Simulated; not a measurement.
# Relaxation around a Cl vacancy in NaCl

A Cl vacancy in NaCl, a crystal with space group Fm3̄m: charge state −1, in a supercell of 53 atoms. The atoms were relaxed with PBEsol.

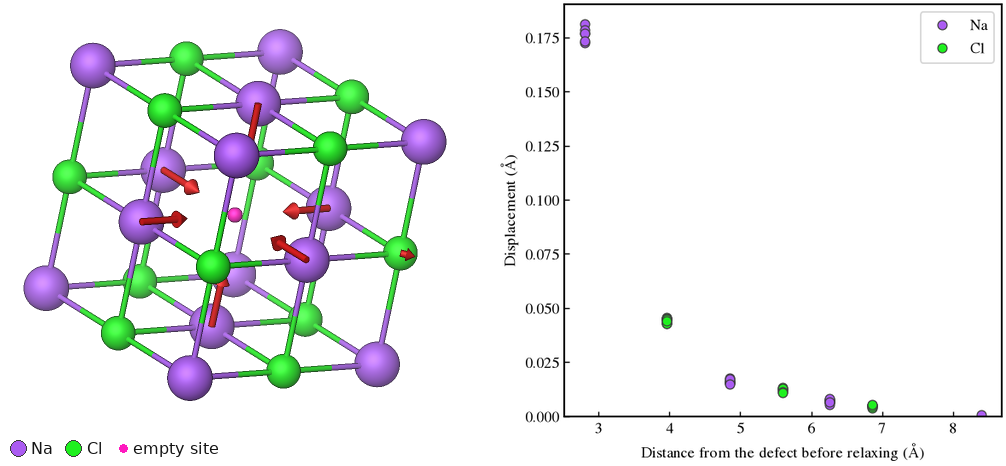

Left: the surroundings of the defect before relaxing, with arrows 8 times as long as the displacements. Right: how far each atom moves.

The nearest neighbours of the empty site are six Na. Their distance from it shrinks from 2.80 to 2.62 Å on average. The largest displacement is 0.18 Å; beyond 5.9 Å, half the shortest distance between a defect and its periodic image, no atom moves by more than 0.01 Å.

Measured cost: 59 s on 4 threads of Intel Xeon Platinum 8259CL at 2.50GHz (Skylake/Cascade Lake), shared host (relaxation of atoms, PBEsol, Na27Cl26, 53 atoms, charge -1, k-mesh 1×1×1, cutoff 420 eV).
